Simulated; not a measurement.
# BiSI seen along its three axes

BiSI in the orthorhombic space group Pnma, a = 8.460 Å, b = 4.126 Å and c = 10.279 Å. Cell and atoms were relaxed with PBEsol.

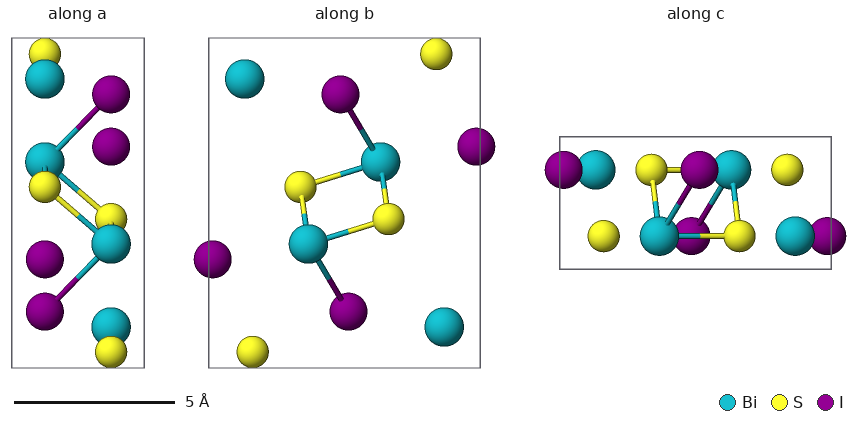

All three outlines are rectangles: b and c (4.13 by 10.28 Å) down a, a and c (8.46 by 10.28 Å) down b and a and b (8.46 by 4.13 Å) down c.

The run (cell relaxation, PBEsol, BiSI, 12 atoms, k-mesh 3×6×3, cutoff 420 eV) took 2.7 min on 4 threads of Arm Neoverse N1, shared host.
